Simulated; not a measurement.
## Single-point calculation, with input and output: Na$_{4}$HCl$_{4}$O (part 1 of 2)

System: Na$_{4}$HCl$_{4}$O (slab, 20 atoms in the cell).
Method: DFT PBE, scalar-relativistic, plane waves, PAW, no spin polarisation.

The structure derives from an entry of the Crystallography Open Database. It belongs to a series of runs on one base structure; here: the whole at its places in the relaxed adsorbed structure. Figures and captions count atoms from 1; the log counts them from 0 in places.

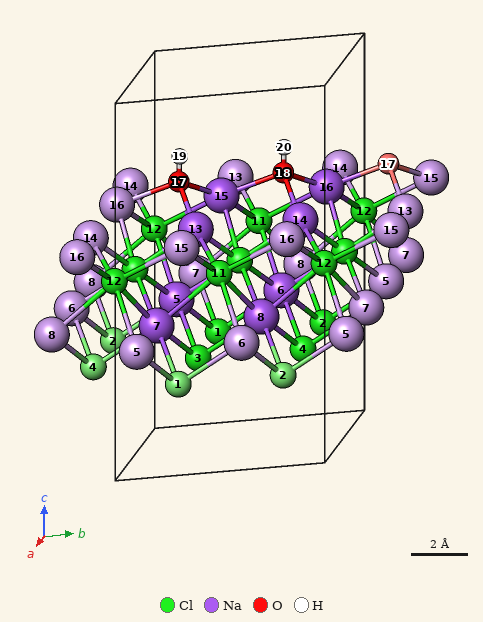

The structure as given in the input (ball-and-stick view of the cell of the calculation, with the vacuum cut short, seen slightly off an axis; neighbours outside the cell are drawn fainter; atoms are numbered from 1 in the order of the input).

Input:
```yaml
crystal:
  lattice:
    - [8.0547591285, 0.0, 0.0]
    - [-4.0273795643, 6.9756260266, 0.0]
    - [0.0, 0.0, 25.2560124665]
  atoms:
    - { symbol: Cl, position: [0.1666666667, 0.3333333333, 0.316756258] }
    - { symbol: Cl, position: [0.1666666667, 0.8333333333, 0.316756258] }
    - { symbol: Cl, position: [0.6666666667, 0.3333333333, 0.316756258] }
    - { symbol: Cl, position: [0.6666666667, 0.8333333333, 0.316756258] }
    - { symbol: Na, position: [0.3333333333, 0.1666666667, 0.3818564326] }
    - { symbol: Na, position: [0.3333333333, 0.6666666667, 0.3818564326] }
    - { symbol: Na, position: [0.8333333333, 0.1666666667, 0.3818564326] }
    - { symbol: Na, position: [0.8333333333, 0.6666666667, 0.3818564326] }
    - { symbol: Cl, position: [0.5018776739, 0.5001920232, 0.4435334785] }
    - { symbol: Cl, position: [0.5021430084, 0.0002622077, 0.4435721674] }
    - { symbol: Cl, position: [-0.0082072222, 0.4951138393, 0.462622065] }
    - { symbol: Cl, position: [-0.0083825527, -0.0047413503, 0.4638905625] }
    - { symbol: Na, position: [0.6316842677, 0.3150002949, 0.5041026534] }
    - { symbol: Na, position: [0.6297836474, 0.813824481, 0.5043580838] }
    - { symbol: Na, position: [0.2288831745, 0.3615098487, 0.5216840686] }
    - { symbol: Na, position: [0.2282211457, 0.8630340524, 0.521327384] }
    - { symbol: O, position: [0.3700068027, 1.1846022665, 0.5577218437] }
    - { symbol: O, position: [0.3686036207, 0.6828610476, 0.5578491365] }
    - { symbol: H, position: [0.3849650063, 1.1912161005, 0.5958869166] }
    - { symbol: H, position: [0.3822874071, 0.6890765905, 0.5960571634] }
basis:
  ecutwfc: 420
kpoints:
  mp_grid: { grid: [2, 2, 1] }
hamiltonian:
  xc: pbe
scf:
  occupations: { method: gaussian, width: 0.05 }
output:
  forces: true
  eigenvalues: true
  write_density: true
  volumetric_format: npy
efield:
  axis: 3
  dipole_correction: true
  ramp_width: 0.04
```

Command:
```bash
dft run input.yaml --threads 4 --pin off --max-ram 10240MiB --backend cpu --events-out ev --progress --plain --runs-dir out
```

What the program printed:
```
Engine: dft, aarch64-unknown-linux-gnu
Pseudopotentials: kind: paw
Pseudopotential: Cl, paw, valence charge 7, recommended cutoff 420 eV (normal), Cl.paw
Pseudopotential: Na, paw, valence charge 9, recommended cutoff 420 eV (normal), Na.paw
Pseudopotential: O, paw, valence charge 6, recommended cutoff 420 eV (normal), O.paw
Pseudopotential: H, paw, valence charge 1, recommended cutoff 420 eV (normal), H.paw
Functional definition: PBE
  parameter kappa = 0.804
  parameter beta = 0.06672455060314922
  exchange = pbe_x(kappa = kappa, mu = beta*pi^2/3)
  correlation = pbe_c(beta = beta)
Crystal: 20 atoms, lattice volume = 1419.059 Å³
Basis set: ecut = 420 eV, 27883 PW (Γ), exchange–correlation on 108×108×360 points (8 copies of the dense FFT grid, shifted against one another)
Bands: 91, of which v1, the nominal top of the filled ones, is band 71 counted from 1 (70 counted from 0)
Symmetry: 1 space group operations
Space group: P1 (ITA 1), of the structure as read, at distance tolerance 1.1e-4 Å
k-points: 4
Non-local potential: Cl, projectors of the file, l = 0: 2, l = 1: 2, l = 2: 2
Non-local potential: Na, projectors of the file, l = 0: 3, l = 1: 2, l = 2: 1
Non-local potential: O, projectors of the file, l = 0: 2, l = 1: 2, l = 2: 1
Non-local potential: H, projectors of the file, l = 0: 2, l = 1: 1
PAW form: soft (Blöchl's): semilocal exchange-correlation on the pseudo side does not see the compensation charge
PAW one-centre angular grid: Cl, 110 points (default); XC on 64 Gauss nodes
PAW one-centre angular grid: Na, 110 points (default); XC on 64 Gauss nodes
PAW one-centre angular grid: O, 110 points (default); XC on 64 Gauss nodes
PAW one-centre angular grid: H, 110 points (default); XC on 64 Gauss nodes
Initial density: superposition of atomic densities (neutral atoms: chi_scale 0, normalization atom), corrected by the library's trained network
Initial wavefunctions: pseudopotential atomic-orbital guess
Functional: x = pbe(κ = 0.804, μ = 0.2195149727645171), c = pbe(β = 0.06672455060314922)
SCF iter   1: F=—  HF=-21715.109643 eV  |F-HF|=—  |Δ(HF+E_count)|=         —  Δρ=1.25e-2  dr2=7.42e0  ethr=1.77e-3  p=1.039 e·Å  D=1.32e-1 V/Å  ΔV_dip=-3.35 eV  dr2_dipole=1.75e0  V_vac-E_F(+/−)=5.14/8.48 eV  ⟨swp⟩=7.0  Hψ=1611  notcnv=0  defer=36
efield: sawtooth ramp at fractional position 0.9364 (placed from the atoms, in the widest stretch of the axis that holds none; the zero of the levels goes with the place), width 0.0400; the density the first Hamiltonian is built on has a dipole p = 1.039 e·Å; the dipole correction subtracts the counter field D = 1.32e-1 V/Å, which shifts the + side's vacuum level by -3.35 eV against the − side's; the planar-averaged density in the ramp window peaks in size at 5.4e-6 e/Å³
preconditioner: auto → LDOS  [insulator: Δε(μ)=0.076 eV  Ē_g=10.170 eV  σ=0.050 eV  W_gap=0.72  n_scr=164 (ndim 8)  ℏωp=8.5 eV  f_vac=0.672  D(μ)=15.66/eV (n_scr^D=64)  ε∞_Penn≈1.7  β→1.0]
SCF iter   2: F=—  HF=-21715.139694 eV  |F-HF|=—  |Δ(HF+E_count)|=   3.01e-2  Δρ=1.19e-2  dr2=1.45e0  ethr=1.77e-3  p=1.089 e·Å  D=1.39e-1 V/Å  ΔV_dip=-3.51 eV  dr2_dipole=1.92e-1  V_vac-E_F(+/−)=5.11/8.62 eV  ⟨swp⟩=2.0  Hψ=609  notcnv=0  defer=47
SCF iter   3: F=—  HF=-21715.336779 eV  |F-HF|=—  |Δ(HF+E_count)|=   1.97e-1  Δρ=8.30e-3  dr2=1.61e0  ethr=1.02e-3  p=1.300 e·Å  D=1.66e-1 V/Å  ΔV_dip=-4.19 eV  dr2_dipole=3.03e-1  V_vac-E_F(+/−)=4.44/8.62 eV  ⟨swp⟩=3.0  Hψ=364  notcnv=0  defer=47
SCF iter   4: F=—  HF=-21715.268261 eV  |F-HF|=—  |Δ(HF+E_count)|=   6.85e-2  Δρ=4.91e-3  dr2=1.24e0  ethr=1.02e-3  p=1.305 e·Å  D=1.66e-1 V/Å  ΔV_dip=-4.20 eV  dr2_dipole=2.98e-1  V_vac-E_F(+/−)=4.42/8.62 eV  ⟨swp⟩=2.2  Hψ=447  notcnv=0  defer=50
SCF iter   5: F=—  HF=-21715.176838 eV  |F-HF|=—  |Δ(HF+E_count)|=   9.14e-2  Δρ=4.64e-3  dr2=1.08e0  ethr=8.73e-4  p=1.223 e·Å  D=1.56e-1 V/Å  ΔV_dip=-3.94 eV  dr2_dipole=2.48e-1  V_vac-E_F(+/−)=4.69/8.63 eV  ⟨swp⟩=2.0  Hψ=340  notcnv=0  defer=50
SCF iter   6: F=—  HF=-21715.141774 eV  |F-HF|=—  |Δ(HF+E_count)|=   3.51e-2  Δρ=4.14e-3  dr2=9.69e-1  ethr=7.62e-4  p=1.207 e·Å  D=1.54e-1 V/Å  ΔV_dip=-3.89 eV  dr2_dipole=2.43e-1  V_vac-E_F(+/−)=4.75/8.64 eV  ⟨swp⟩=1.5  Hψ=424  notcnv=0  defer=46
SCF iter   7: F=—  HF=-21715.059548 eV  |F-HF|=—  |Δ(HF+E_count)|=   8.22e-2  Δρ=4.17e-3  dr2=8.32e-1  ethr=6.82e-4  p=1.119 e·Å  D=1.43e-1 V/Å  ΔV_dip=-3.60 eV  dr2_dipole=1.88e-1  V_vac-E_F(+/−)=5.05/8.65 eV  ⟨swp⟩=2.0  Hψ=433  notcnv=0  defer=46
SCF iter   8: F=—  HF=-21715.024337 eV  |F-HF|=—  |Δ(HF+E_count)|=   3.52e-2  Δρ=7.90e-3  dr2=3.91e0  ethr=5.86e-4  p=1.041 e·Å  D=1.33e-1 V/Å  ΔV_dip=-3.35 eV  dr2_dipole=9.54e-1  V_vac-E_F(+/−)=5.25/8.61 eV  ⟨swp⟩=1.0  Hψ=420  notcnv=0  defer=46  recentre
SCF iter   9: F=—  HF=-21715.014354 eV  |F-HF|=—  |Δ(HF+E_count)|=   9.98e-3  Δρ=6.38e-3  dr2=2.48e0  ethr=5.86e-4  p=1.047 e·Å  D=1.34e-1 V/Å  ΔV_dip=-3.37 eV  dr2_dipole=6.13e-1  V_vac-E_F(+/−)=5.25/8.62 eV  ⟨swp⟩=2.0  Hψ=330  notcnv=0  defer=46
SCF iter  10: F=—  HF=-21715.020866 eV  |F-HF|=—  |Δ(HF+E_count)|=   6.51e-3  Δρ=3.79e-3  dr2=7.23e-1  ethr=5.86e-4  p=1.092 e·Å  D=1.39e-1 V/Å  ΔV_dip=-3.52 eV  dr2_dipole=1.72e-1  V_vac-E_F(+/−)=5.14/8.66 eV  ⟨swp⟩=2.0  Hψ=338  notcnv=0  defer=46
SCF iter  11: F=—  HF=-21715.021619 eV  |F-HF|=—  |Δ(HF+E_count)|=   7.53e-4  Δρ=7.43e-3  dr2=3.47e0  ethr=5.09e-4  p=1.048 e·Å  D=1.34e-1 V/Å  ΔV_dip=-3.37 eV  dr2_dipole=8.67e-1  V_vac-E_F(+/−)=5.25/8.62 eV  ⟨swp⟩=2.0  Hψ=333  notcnv=0  defer=47  recentre
SCF iter  12: F=—  HF=-21715.011863 eV  |F-HF|=—  |Δ(HF+E_count)|=   9.76e-3  Δρ=3.55e-3  dr2=6.69e-1  ethr=5.09e-4  p=1.085 e·Å  D=1.38e-1 V/Å  ΔV_dip=-3.49 eV  dr2_dipole=1.60e-1  V_vac-E_F(+/−)=5.17/8.66 eV  ⟨swp⟩=1.0  Hψ=420  notcnv=0  defer=47
SCF iter  13: F=—  HF=-21714.999891 eV  |F-HF|=—  |Δ(HF+E_count)|=   1.20e-2  Δρ=2.20e-3  dr2=2.06e-1  ethr=4.71e-4  p=1.066 e·Å  D=1.36e-1 V/Å  ΔV_dip=-3.43 eV  dr2_dipole=4.89e-2  V_vac-E_F(+/−)=5.22/8.65 eV  ⟨swp⟩=2.0  Hψ=326  notcnv=0  defer=47
SCF iter  14: F=—  HF=-21715.002008 eV  |F-HF|=—  |Δ(HF+E_count)|=   2.12e-3  Δρ=2.39e-3  dr2=3.30e-1  ethr=1.45e-4  p=1.079 e·Å  D=1.38e-1 V/Å  ΔV_dip=-3.48 eV  dr2_dipole=8.03e-2  V_vac-E_F(+/−)=5.19/8.66 eV  ⟨swp⟩=2.0  Hψ=333  notcnv=0  defer=47
SCF iter  15: F=—  HF=-21714.999398 eV  |F-HF|=—  |Δ(HF+E_count)|=   2.61e-3  Δρ=1.09e-3  dr2=7.66e-2  ethr=1.45e-4  p=1.076 e·Å  D=1.37e-1 V/Å  ΔV_dip=-3.47 eV  dr2_dipole=1.91e-2  V_vac-E_F(+/−)=5.20/8.66 eV  ⟨swp⟩=2.0  Hψ=325  notcnv=0  defer=47
SCF iter  16: F=—  HF=-21714.998752 eV  |F-HF|=—  |Δ(HF+E_count)|=   6.46e-4  Δρ=3.28e-4  dr2=4.57e-3  ethr=5.39e-5  p=1.073 e·Å  D=1.37e-1 V/Å  ΔV_dip=-3.46 eV  dr2_dipole=1.03e-3  V_vac-E_F(+/−)=5.21/8.66 eV  ⟨swp⟩=1.5  Hψ=319  notcnv=0  defer=47
SCF iter  17: F=—  HF=-21714.998669 eV  |F-HF|=—  |Δ(HF+E_count)|=   8.26e-5  Δρ=2.73e-4  dr2=4.49e-3  ethr=3.22e-6  p=1.073 e·Å  D=1.37e-1 V/Å  ΔV_dip=-3.46 eV  dr2_dipole=1.11e-3  V_vac-E_F(+/−)=5.21/8.67 eV  ⟨swp⟩=2.0  Hψ=459  notcnv=0  defer=47
SCF iter  18: F=—  HF=-21714.998625 eV  |F-HF|=—  |Δ(HF+E_count)|=   4.42e-5  Δρ=2.11e-4  dr2=1.90e-3  ethr=3.16e-6  p=1.073 e·Å  D=1.37e-1 V/Å  ΔV_dip=-3.45 eV  dr2_dipole=4.48e-4  V_vac-E_F(+/−)=5.21/8.67 eV  ⟨swp⟩=2.0  Hψ=327  notcnv=0  defer=47
SCF iter  19: F=—  HF=-21714.998707 eV  |F-HF|=—  |Δ(HF+E_count)|=   8.20e-5  Δρ=4.58e-4  dr2=1.18e-2  ethr=1.34e-6  p=1.071 e·Å  D=1.37e-1 V/Å  ΔV_dip=-3.45 eV  dr2_dipole=2.88e-3  V_vac-E_F(+/−)=5.22/8.66 eV  ⟨swp⟩=1.0  Hψ=317  notcnv=0  defer=47  recentre
SCF iter  20: F=—  HF=-21714.998635 eV  |F-HF|=—  |Δ(HF+E_count)|=   7.26e-5  Δρ=1.06e-4  dr2=6.80e-4  ethr=1.34e-6  p=1.072 e·Å  D=1.37e-1 V/Å  ΔV_dip=-3.45 eV  dr2_dipole=1.64e-4  V_vac-E_F(+/−)=5.21/8.67 eV  ⟨swp⟩=1.5  Hψ=319  notcnv=0  defer=47
SCF iter  21: F=—  HF=-21714.998621 eV  |F-HF|=—  |Δ(HF+E_count)|=   1.40e-5  Δρ=3.20e-5  dr2=6.52e-5  ethr=4.79e-7  p=1.072 e·Å  D=1.37e-1 V/Å  ΔV_dip=-3.45 eV  dr2_dipole=1.68e-5  V_vac-E_F(+/−)=5.21/8.67 eV  ⟨swp⟩=1.0  Hψ=317  notcnv=0  defer=47
SCF iter  22: F=—  HF=-21714.998863 eV  |F-HF|=—  |Δ(HF+E_count)|=   2.42e-4  Δρ=5.79e-6  dr2=3.89e-7  ethr=4.59e-8  p=1.072 e·Å  D=1.37e-1 V/Å  ΔV_dip=-3.45 eV  dr2_dipole=7.81e-9  V_vac-E_F(+/−)=5.21/8.67 eV  ⟨swp⟩=2.0  Hψ=370  notcnv=0  defer=47
SCF iter  23: F=—  HF=-21714.998864 eV  |F-HF|=—  |Δ(HF+E_count)|=   1.54e-6  Δρ=3.45e-6  dr2=2.98e-7  ethr=2.74e-10  p=1.072 e·Å  D=1.37e-1 V/Å  ΔV_dip=-3.45 eV  dr2_dipole=3.88e-8  V_vac-E_F(+/−)=5.21/8.67 eV  ⟨swp⟩=2.0  Hψ=469  notcnv=0  defer=47
SCF iter  24: F=-21714.998865 eV  HF=-21714.998865 eV  |F-HF|=2.25e-7  |Δ(HF+E_count)|=   2.23e-7  Δρ=1.92e-6  dr2=6.20e-8  ethr=7.04e-11  p=1.072 e·Å  D=1.37e-1 V/Å  ΔV_dip=-3.45 eV  dr2_dipole=5.83e-10  V_vac-E_F(+/−)=5.21/8.67 eV  ⟨swp⟩=19.2  Hψ=2192  notcnv=0
SCF 1 converged in 24 iterations: F = -21714.998865 eV  dr2 = 6.20e-8
  greatest PAW one-centre occupation: 0.999 electrons in one spin orbital (limit 2), on the Na atom at site 13 (counted from 0), in its partial waves of l = 0
```

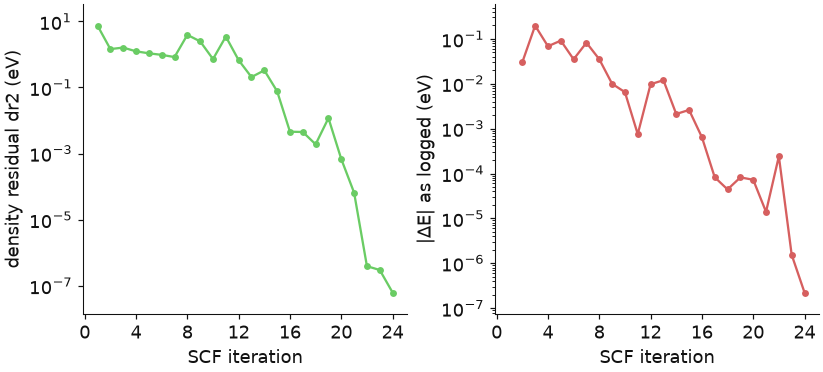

Convergence of the self-consistent field: density residual dr2 and size of the energy change against the SCF iteration. The residual falls unevenly and jumps up by a factor of two or more 3 times on the way down.

```
SCF converged after 24 iterations
Free energy (F): -21714.998865 eV
Harris-Foulkes:  -21714.998865 eV  (|F-HF|=2.25e-7)
Internal energy: -21714.951819 eV  (E = F + TS)
E sigma→0 (E₀):  -21714.975342 eV
Entropy (-TS):   -0.047046 eV (-2.352 meV/atom)
Fermi energy:    -4.578250 eV
Dipole field:    D = 0.136694 V/Å  (p = 1.071984 e·Å, saw-weighted, corrected)
Work function:   Φ+ = 5.2130 eV   Φ− = 8.6653 eV
Levels:          The Fermi level and band energies are counted from a zero that moves with the ramp; work functions are not
```

Time and hardware: the PBE single point behind this (20 atoms in its input) took 13 s of wall time on 4 threads of Arm Neoverse V2, with a peak memory of 2.6 GiB. The host was shared, and the program was a development build.
